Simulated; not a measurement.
## ZnFe3C: single-point calculation (part 1 of 2)

The run: single-point calculation of ZnFe3C (Pm-3m, 5 atoms in the cell). Method and program: DFT r2SCAN, scalar-relativistic, plane waves, PAW, spin-polarised.

The structure derives from a Materials Project entry. Figures and captions count atoms from 1; the log counts them from 0 in places.

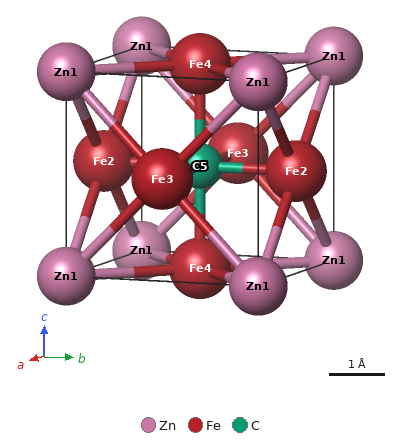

Fig. 1: The structure (ball-and-stick view of the cell of the calculation, seen slightly off an axis; atoms are numbered from 1 in the order of the input).

Input:
```yaml
crystal:
  lattice:
    - [3.77289, 0.0, 0.0]
    - [0.0, 3.77289, 0.0]
    - [0.0, 0.0, 3.77289]
  atoms:
    - { symbol: Zn, position: [0.0, 0.0, 0.0] }
    - { symbol: Fe, position: [0.5, 0.0, 0.5], spin: 4.0 }
    - { symbol: Fe, position: [0.0, 0.5, 0.5], spin: 4.0 }
    - { symbol: Fe, position: [0.5, 0.5, 0.0], spin: 4.0 }
    - { symbol: C, position: [0.5, 0.5, 0.5] }
basis:
  ecutwfc: 500
kpoints:
  mp_grid: { grid: [10, 10, 10] }
hamiltonian:
  xc: r2scan
scf:
  occupations: { method: gaussian, width: 0.1 }
  lower_state_search: "off"
output:
  forces: true
  stress: true
  eigenvalues: true
  populations: true
  write_density: true
  write_potential: true
  elf: true
  volumetric_format: npy
magnetization:
  spin_polarized: true
```

Hardware: 1 thread of Arm Neoverse V2, 24 GiB of memory available, shared host.

Launched with:
```bash
dft run input.yaml --threads 1 --pin off --max-ram 2560MiB --backend cpu --events-out ev --progress --plain --runs-dir out
```

The program's output:
```
Engine: dft, aarch64-unknown-linux-gnu
Pseudopotentials: kind: paw
Pseudopotential: Zn, paw, valence charge 12, recommended cutoff 500 eV (meta_gga), Zn.paw
Pseudopotential: Fe, paw, valence charge 16, recommended cutoff 500 eV (meta_gga), Fe.paw
Pseudopotential: C, paw, valence charge 4, recommended cutoff 500 eV (meta_gga), C.paw
Functional definition: r2SCAN
  parameter k0 = 0.174
  parameter k1 = 0.065
  parameter a1 = 4.9479
  exchange = r2scan_x(k0 = k0, k1 = k1, a1 = a1)
  correlation = r2scan_c
Crystal: 5 atoms, lattice volume = 53.706 Å³
Basis set: ecut = 500 eV, 1357 PW (Γ), exchange–correlation on 120×120×120 points (64 copies of the dense FFT grid, shifted against one another)
Bands: 46, of which v1, the nominal top of the filled ones, is band 32 counted from 1 (31 counted from 0)
Symmetry: 48 space group operations
Space group: Pm-3m (ITA 221), of the structure as read, at distance tolerance 3.8e-5 Å
Magnetic group: BNS 221.92 (UNI 1594), of the structure as read, at distance tolerance 3.8e-5 Å
k-points: 56 of 1000
Non-local potential: Zn, projectors of the file, l = 0: 2, l = 1: 2, l = 2: 3, l = 3: 1
Non-local potential: Fe, projectors of the file, l = 0: 3, l = 1: 2, l = 2: 3, l = 3: 1
Non-local potential: C, projectors of the file, l = 0: 2, l = 1: 2, l = 2: 1
PAW form: soft (Blöchl's): semilocal exchange-correlation on the pseudo side does not see the compensation charge
PAW frozen core: Zn, regenerated for the run's functional (the file was generated under x = pbe(κ = 0.804, μ = 0.2195149727645171), c = pbe(β = 0.06672455060314922))
PAW frozen core: Fe, regenerated for the run's functional (the file was generated under x = pbe(κ = 0.804, μ = 0.2195149727645171), c = pbe(β = 0.06672455060314922))
PAW frozen core: C, regenerated for the run's functional (the file was generated under x = pbe(κ = 0.804, μ = 0.2195149727645171), c = pbe(β = 0.06672455060314922))
PAW one-centre angular grid: Zn, 590 points (default); XC on 261 of its mesh's 2673 points in the sphere
PAW one-centre angular grid: Fe, 590 points (default); XC on 160 Gauss nodes
PAW one-centre angular grid: C, 302 points (default); XC on 239 of its mesh's 2573 points in the sphere
Initial density: superposition of atomic densities (chi_scale 0.1, normalization cell, long waves kept (reshape's long-wave potential 0.00 eV rms))
Starting moments: Σ|m| = 12 μB on 3 of 5 sites
Initial wavefunctions: pseudopotential atomic-orbital guess
Functional: x = r2scan, c = r2scan; τ floored in thin density (d = 2e-4 eV/Å³)
SCF iter   1: F=-17029.537008 eV  HF=-17034.274541 eV  |F-HF|=4.74e0  |Δ(HF+E_count)|=         —  Δρ=7.66e-2 (↑7.55e-2 ↓7.66e-2)  dr2=6.98e0  dr2_τ=2.43e-1  dr2_m=2.03e0  M=8.341 μB ∫|m|=9.122 μB  β_m=0.30  ethr=3.10e-3  ⟨swp⟩=6.3  Hψ=19484  notcnv=0  defer=37
preconditioner: auto → Kerker (q_TF=auto, 2.809 Å⁻¹)  [metal: Δε(μ)=0.012 eV  Ē_g=11.548 eV  σ=0.100 eV  W_gap=0.07  n_scr=18 (ndim 8)  ℏωp=32.0 eV  f_vac=0.000  D(μ)=4.66/eV (n_scr^D=56)]
spin=Collinear: Kerker preconditioning applied to the charge; magnetization (m = ρ↑ − ρ↓) channel mixes plain (no charge-response kernel on spin).
SCF iter   2: F=-17031.824016 eV  HF=-17033.789995 eV  |F-HF|=1.97e0  |Δ(HF+E_count)|=   4.85e-1  Δρ=7.07e-2 (↑7.07e-2 ↓6.96e-2)  dr2=3.44e0  dr2_τ=3.58e-2  dr2_m=2.06e0  M=8.299 μB ∫|m|=9.157 μB  β_m=1.06  ethr=3.10e-3  ⟨swp⟩=2.3  Hψ=8962  notcnv=0  defer=466
Mixer restart at iter 2: flushing history
spin-set hold released at iteration 2 (the charge has settled, or the pull on large starting moments outlasts its swing): the magnetisation degrees of freedom join the quasi-Newton model from the next iteration; the mixer history was flushed
SCF iter   3: F=-17033.073295 eV  HF=-17033.602706 eV  |F-HF|=5.29e-1  |Δ(HF+E_count)|=   1.87e-1  Δρ=1.88e-2 (↑1.80e-2 ↓1.88e-2)  dr2=1.64e0  dr2_τ=8.31e-3  dr2_m=1.11e-2  M=7.852 μB ∫|m|=8.935 μB  β_m=1.20  ethr=3.10e-3  ⟨swp⟩=2.1  Hψ=7312  notcnv=0  defer=464  κ⁻¹=1.0e0(r=1)
SCF iter   4: F=-17033.786734 eV  HF=-17033.918700 eV  |F-HF|=1.32e-1  |Δ(HF+E_count)|=   3.16e-1  Δρ=1.68e-2 (↑1.56e-2 ↓1.68e-2)  dr2=6.57e-1  dr2_τ=2.22e-3  dr2_m=6.39e-2  M=7.517 μB ∫|m|=8.648 μB  β_m=1.20  ethr=2.57e-3  ⟨swp⟩=2.1  Hψ=6454  notcnv=0  defer=470  κ⁻¹=1.3e-1(r=2)
SCF iter   5: F=-17034.183891 eV  HF=-17034.072122 eV  |F-HF|=1.12e-1  |Δ(HF+E_count)|=   1.53e-1  Δρ=8.39e-3 (↑8.39e-3 ↓7.61e-3)  dr2=1.34e-1  dr2_τ=5.89e-4  dr2_m=2.70e-3  M=7.132 μB ∫|m|=8.256 μB  β_m=1.20  ethr=1.03e-3  ⟨swp⟩=2.2  Hψ=7716  notcnv=0  defer=490  κ⁻¹=7.3e-3(r=3)
SCF iter   6: F=-17034.244873 eV  HF=-17034.222260 eV  |F-HF|=2.26e-2  |Δ(HF+E_count)|=   1.50e-1  Δρ=5.42e-3 (↑4.58e-3 ↓5.42e-3)  dr2=3.82e-2  dr2_τ=2.82e-4  dr2_m=2.07e-3  M=6.916 μB ∫|m|=8.016 μB  β_m=1.20  ethr=2.09e-4  ⟨swp⟩=2.0  Hψ=9441  notcnv=0  defer=491  κ⁻¹=3.0e-3(r=4)
SCF iter   7: F=-17034.262550 eV  HF=-17034.260250 eV  |F-HF|=2.30e-3  |Δ(HF+E_count)|=   3.80e-2  Δρ=2.03e-3 (↑2.03e-3 ↓1.92e-3)  dr2=3.78e-3  dr2_τ=6.20e-5  dr2_m=1.62e-4  M=6.763 μB ∫|m|=7.841 μB  β_m=1.20  ethr=5.97e-5  ⟨swp⟩=2.0  Hψ=10821  notcnv=0  defer=500  κ⁻¹=1.1e-3(r=5)
SCF iter   8: F=-17034.263037 eV  HF=-17034.261956 eV  |F-HF|=1.08e-3  |Δ(HF+E_count)|=   1.71e-3  Δρ=1.50e-3 (↑1.37e-3 ↓1.50e-3)  dr2=2.10e-3  dr2_τ=2.56e-5  dr2_m=5.61e-6  M=6.758 μB ∫|m|=7.826 μB  β_m=1.20  ethr=5.91e-6  ⟨swp⟩=2.0  Hψ=6791  notcnv=0  defer=500  κ⁻¹=7.5e-5(r=6)
SCF iter   9: F=-17034.263253 eV  HF=-17034.263083 eV  |F-HF|=1.69e-4  |Δ(HF+E_count)|=   1.13e-3  Δρ=6.67e-4 (↑6.67e-4 ↓3.85e-4)  dr2=2.61e-4  dr2_τ=6.51e-6  dr2_m=3.97e-5  M=6.754 μB ∫|m|=7.815 μB  β_m=1.20  ethr=3.28e-6  ⟨swp⟩=2.4  Hψ=7946  notcnv=0  defer=500  κ⁻¹=3.6e-5(r=7)
SCF iter  10: F=-17034.263260 eV  HF=-17034.263081 eV  |F-HF|=1.79e-4  |Δ(HF+E_count)|=   2.07e-6  Δρ=2.20e-4 (↑2.20e-4 ↓2.13e-4)  dr2=2.53e-5  dr2_τ=6.78e-7  dr2_m=2.18e-6  M=6.749 μB ∫|m|=7.811 μB  β_m=1.20  ethr=4.08e-7  ⟨swp⟩=2.1  Hψ=7996  notcnv=0  defer=500  κ⁻¹=1.1e-5(r=8)
SCF iter  11: F=-17034.263276 eV  HF=-17034.263174 eV  |F-HF|=1.02e-4  |Δ(HF+E_count)|=   9.28e-5  Δρ=1.81e-4 (↑1.81e-4 ↓1.76e-4)  dr2=1.91e-5  dr2_τ=2.78e-7  dr2_m=8.82e-7  M=6.749 μB ∫|m|=7.812 μB  β_m=1.20  ethr=3.95e-8  ⟨swp⟩=2.0  Hψ=6952  notcnv=0  defer=500  κ⁻¹=2.4e-6(r=8)
SCF iter  12: F=-17034.263288 eV  HF=-17034.263266 eV  |F-HF|=2.23e-5  |Δ(HF+E_count)|=   9.15e-5  Δρ=1.12e-4 (↑1.12e-4 ↓9.24e-5)  dr2=7.76e-6  dr2_τ=1.11e-7  dr2_m=7.64e-7  M=6.749 μB ∫|m|=7.813 μB  β_m=1.20  ethr=2.99e-8  ⟨swp⟩=2.1  Hψ=8274  notcnv=0  defer=500  κ⁻¹=1.9e-6(r=8)
SCF iter  13: F=-17034.263289 eV  HF=-17034.263285 eV  |F-HF|=4.04e-6  |Δ(HF+E_count)|=   1.98e-5  Δρ=3.83e-5 (↑3.77e-5 ↓3.83e-5)  dr2=1.31e-6  dr2_τ=1.57e-8  dr2_m=1.80e-7  M=6.751 μB ∫|m|=7.815 μB  β_m=1.20  ethr=1.21e-8  ⟨swp⟩=2.0  Hψ=8273  notcnv=0  defer=500  κ⁻¹=4.3e-6(r=8)
SCF iter  14: F=-17034.263292 eV  HF=-17034.263289 eV  |F-HF|=2.41e-6  |Δ(HF+E_count)|=   3.97e-6  Δρ=2.55e-5 (↑1.74e-5 ↓2.55e-5)  dr2=2.58e-7  dr2_τ=6.39e-9  dr2_m=3.76e-8  M=6.752 μB ∫|m|=7.816 μB  β_m=1.20  ethr=2.05e-9  ⟨swp⟩=2.0  Hψ=7675  notcnv=0  defer=500  κ⁻¹=6.0e-6(r=8)
SCF iter  15: F=-17034.263292 eV  HF=-17034.263292 eV  |F-HF|=6.93e-7  |Δ(HF+E_count)|=   2.34e-6  Δρ=1.21e-5 (↑7.79e-6 ↓1.21e-5)  dr2=7.59e-8  dr2_τ=7.49e-10  dr2_m=9.82e-9  M=6.752 μB ∫|m|=7.817 μB  β_m=1.20  ethr=1.56e-10  ⟨swp⟩=15.5  Hψ=45089  notcnv=0  κ⁻¹=1.5e-5(r=8)
SCF iter  16: F=-17034.263292 eV  HF=-17034.263292 eV  |F-HF|=3.04e-7  |Δ(HF+E_count)|=   4.75e-7  Δρ=8.67e-6 (↑5.73e-6 ↓8.67e-6)  dr2=3.69e-8  dr2_τ=4.11e-10  dr2_m=5.95e-9  M=6.752 μB ∫|m|=7.817 μB  β_m=1.20  ethr=1.19e-10  ⟨swp⟩=7.5  Hψ=27777  notcnv=0  κ⁻¹=3.6e-6(r=8)
SCF iter  17: F=-17034.263293 eV  HF=-17034.263293 eV  |F-HF|=2.42e-8  |Δ(HF+E_count)|=   3.40e-7  Δρ=3.08e-6 (↑3.08e-6 ↓2.22e-6)  dr2=5.34e-9  dr2_τ=8.43e-11  dr2_m=6.11e-10  M=6.753 μB ∫|m|=7.817 μB  ethr=5.76e-11  ⟨swp⟩=8.5  Hψ=31653  notcnv=0
SCF 1 converged in 17 iterations: F = -17034.263293 eV  dr2 = 5.34e-9
  greatest PAW one-centre occupation: 1.004 electrons in one spin orbital (limit 2), on the Fe atom at site 3 (counted from 0), in its partial waves of l = 1
```

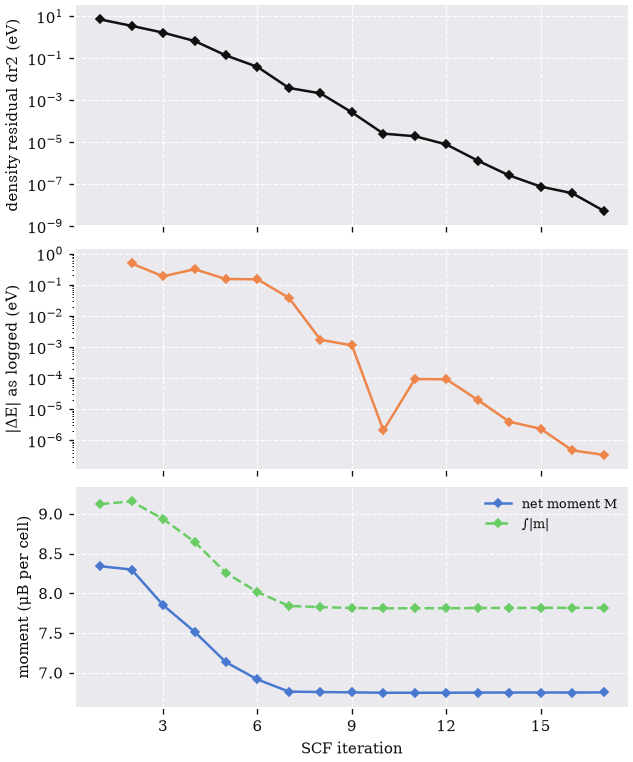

Fig. 2: Convergence of the self-consistent field: density residual dr2, size of the energy change and magnetic moment against the SCF iteration. The residual falls at every step. The net moment goes from 8.3 to 6.8 μB per cell.

```
this state was not tested for a lower state beside it, because the mixer in use, unlike msr1, does not test its closes by its own steps (another_mixer; see scf.mixing.algorithm and scf.lower_state_search)
SCF converged after 17 iterations
Magnetization: 6.7525 μB (35.3763 up, 28.6237 down)
Absolute magnetization: 7.8133 μB (∫|ρ↑−ρ↓|, with the PAW one-centre terms)
Spin contamination: 0.2425 ħ² per cell (⟨S²⟩ above its minimum at these occupations)
Per-site moments (μB) at R_I (Å): [(-0.10556966963522955, 1.1004823927642517), (2.2137794338633356, 0.7781585625), (2.213779433863338, 0.7781585625), (2.2137794338633374, 0.7781585625), (-0.12837681282877075, 0.7781585625)]
Free energy (F): -17034.263293 eV
Harris-Foulkes:  -17034.263293 eV  (|F-HF|=2.42e-8)
Internal energy: -17034.246900 eV  (E = F + TS)
E sigma→0 (E₀):  -17034.255096 eV
Entropy (-TS):   -0.016393 eV (-3.279 meV/atom)
Fermi energy:    16.486970 eV
--- Per-component energies (eV) ---
  E_band       = -681.664410
  E_kinetic    = 1274.670261
  E_local      = -8270.157911  (includes V_loc(G=0)·N_el)
  E_nonlocal   = 1305.378227
  E_hartree    = 3480.406951
  E_xc         = -513.584283
  E_vxc        = -627.615979  (∫ρ·V_xc dr)
  E_paw        = -6080.028796  (= ΣΔE_a)
  E_vpaw       = -1368.008075  (= ΣTr[D̂ρ^β])
  E_aug_tail   = 0.000857  (compensation charges beyond the density's cutoff)
  E_vtau       = 43.256875  (kinetic-family band-sum trace: ∫τ·v_τ [+ j·A + Jᵃ·Aᵃ] dr)
  E_ewald      = -8229.856388
  E_core_change = -1.075817  (= ΣΔE_core)
  E_smearing   = -0.016393  (= −TS)
  E_closure    = -0.000000  (closes the sum)
  Σ components = -17034.263293   (vs F -17034.263293, Δ=0.00e0)
```

Cost: the r2SCAN single point behind this (5 atoms in its input) took 71 s of wall time on one thread of Arm Neoverse V2. The machine was shared, so the time is rough. The program was a development build.
